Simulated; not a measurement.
# SnO₂: band gap against volume

Cassiterite (SnO₂), tetragonal, space group P4₂/mnm (No. 136); a = 4.759 Å and c = 3.211 Å. The volume was set and the cell shape and atoms relaxed; bands by Quantum ESPRESSO with PBEsol. The gap is that between the band edges, searched over the whole zone.

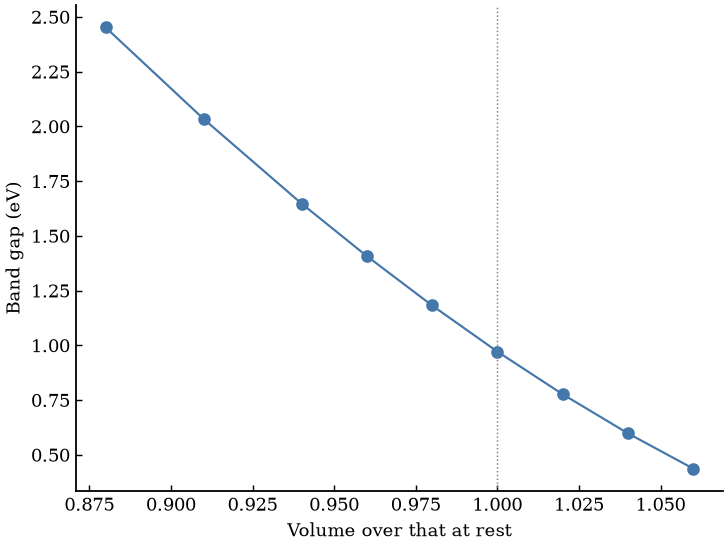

Around the cell at rest the gap narrows as the crystal expands: dE_g/d(ln V) is −10.1 eV, or 53 meV/GPa. The gap is direct, at Γ, at every volume shown. PBEsol as a rule gives gaps that are too small; their change with strain is more reliable. The runs have no spin–orbit coupling.

Unless a measurement is named, the values are calculated.

Wall times in the study that this comes from, which may hold more runs than are used here (Quantum ESPRESSO's pw.x, PBEsol, SnO2, 6 atoms, cutoff 45 Ry), all on 4 MPI ranks of Arm Neoverse V1, shared host:

| run | k-mesh | dense mesh | runs | wall time |
| --- | --- | --- | --- | --- |
| SCF | 4×4×6 | – | 1 | 10 s |
| cell relaxation | 6×6×8 | – | 10 | 74 s to 2.6 min each |
| SCF | 6×6×8 | – | 1 | 26 s |
| states at fixed density | 8×8×12 | 8×8×12 | 9 | 32 to 36 s each |
| bands at fixed density | – | – | 18 | 22 to 31 s each |

Each time is that of one step. Some steps read the files of earlier runs, which need not all be listed here.

[This study's Quantum ESPRESSO runs used version 7.5.]
